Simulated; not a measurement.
## C$_{12}$HN: single-point calculation (part 1 of 3)

The run: single-point calculation of C$_{12}$HN (slab, 14 atoms in the cell). Method and program: DFT, PBEsol, plane waves, PAW, spin-polarised.

The structure derives from an entry of the Crystallography Open Database. Figures and captions count atoms from 1; the log counts them from 0 in places.

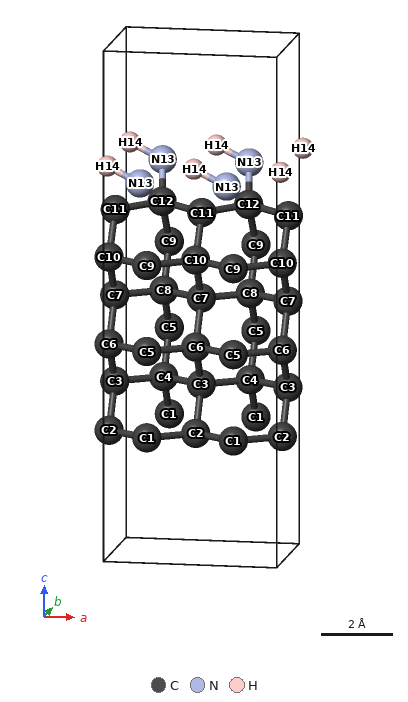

The structure (ball-and-stick view of the 2 × 1 repeat of the cell, with the vacuum cut short, seen slightly off an axis; atoms are numbered from 1 in the order of the input). An atom can appear more than once, as a periodic image.

Input file
```yaml
crystal:
  lattice:
    - [2.5129226041, 0.0, 0.0]
    - [0.0, 3.5538092279, 0.0]
    - [0.0, 0.0, 26.2823065103]
  atoms:
    - { symbol: C, position: [0.5, 0.0, 0.3234114934] }
    - { symbol: C, position: [0.0, 0.25, 0.3234114934] }
    - { symbol: C, position: [0.0, 0.5, 0.3712178495] }
    - { symbol: C, position: [0.5, 0.75, 0.3712178495] }
    - { symbol: C, position: [0.5, 0.0, 0.4190242055] }
    - { symbol: C, position: [0.0, 0.25, 0.4190242055] }
    - { symbol: C, position: [-8.95983e-05, 0.500899892, 0.4667193418] }
    - { symbol: C, position: [0.5002967222, 0.7497961135, 0.4669436462] }
    - { symbol: C, position: [0.4999182453, 0.0005072415, 0.5142867543] }
    - { symbol: C, position: [-0.001014164, 0.2500981037, 0.5153832383] }
    - { symbol: C, position: [0.0044428474, 0.5043994514, 0.5612301108] }
    - { symbol: C, position: [0.4807839823, 0.7530329709, 0.5652748578] }
    - { symbol: "N", position: [0.4123200362, 0.0386113409, 0.6039079166], spin: 2.0 }
    - { symbol: H, position: [0.0424411756, 0.0081818787, 0.6226831013] }
basis:
  ecutwfc: 420
  precision: f64
kpoints:
  mp_grid: { grid: [11, 8, 1] }
hamiltonian:
  xc: pbesol
scf:
  occupations: { method: gaussian, width: 0.05 }
  eigensolver: { kind: davidson }
output:
  forces: true
  eigenvalues: true
magnetization:
  spin_polarized: true
efield:
  axis: 3
  dipole_correction: true
  ramp_width: 0.04
```

Run as:
```bash
dft run input.yaml --threads 4 --pin off --max-ram 10240MiB --backend cpu --events-out ev --progress --plain --runs-dir out
```

Output
```
Engine: dft, x86_64-unknown-linux-gnu
Pseudopotentials: kind: paw
Pseudopotential: C, paw, valence charge 4, recommended cutoff 420 eV (normal), C.paw
Pseudopotential: N, paw, valence charge 5, recommended cutoff 420 eV (normal), N.paw
Pseudopotential: H, paw, valence charge 1, recommended cutoff 420 eV (normal), H.paw
Functional definition: PBEsol
  exchange = pbesol_x
  correlation = pbesol_c
Crystal: 14 atoms, lattice volume = 234.713 Å³
Basis set: ecut = 420 eV, 4577 PW (Γ), exchange–correlation on 36×48×360 points (8 copies of the dense FFT grid, shifted against one another)
Bands: 42, of which v1, the nominal top of the filled ones, is band 27 counted from 1 (26 counted from 0)
Symmetry: 1 space group operations
k-points: 45 of 88 (time reversal used)
Non-local potential: C, projectors of the file, l = 0: 2, l = 1: 2, l = 2: 1
Non-local potential: N, projectors of the file, l = 0: 2, l = 1: 2, l = 2: 1
Non-local potential: H, projectors of the file, l = 0: 2, l = 1: 1
PAW form: soft (Blöchl's): semilocal exchange-correlation on the pseudo side does not see the compensation charge
PAW frozen core: C, regenerated for the run's functional, and the local potential with it (the file was generated under x = pbe(κ = 0.804, μ = 0.2195149727645171), c = pbe(β = 0.06672455060314922))
PAW frozen core: N, regenerated for the run's functional, and the local potential with it (the file was generated under x = pbe(κ = 0.804, μ = 0.2195149727645171), c = pbe(β = 0.06672455060314922))
PAW one-centre angular grid: C, 110 points (default); XC on 64 Gauss nodes
PAW one-centre angular grid: N, 110 points (default); XC on 64 Gauss nodes
PAW one-centre angular grid: H, 110 points (default); XC on 64 Gauss nodes
Initial density: superposition of atomic densities (neutral atoms: chi_scale 0, normalization atom)
Starting moments: Σ|m| = 2 μB on 1 of 14 sites
Initial wavefunctions: pseudopotential atomic-orbital guess
Functional: x = pbesol(κ = 0.804, μ = 0.12345679012345678), c = pbesol(β = 0.046)
iter 1 solved again at ethr=2.02e-2 eV; its pass at ethr=1.00e-1 eV (dr2=1.09e1 eV) is discarded
```

Time and hardware: the run behind this (14 atoms in its input) needed 37 s (wall time) on 4 threads of Intel Xeon 6975P-C (Granite Rapids), with a peak memory of 0.83 GiB. The host was shared, so the time is rough. The program was a development build.
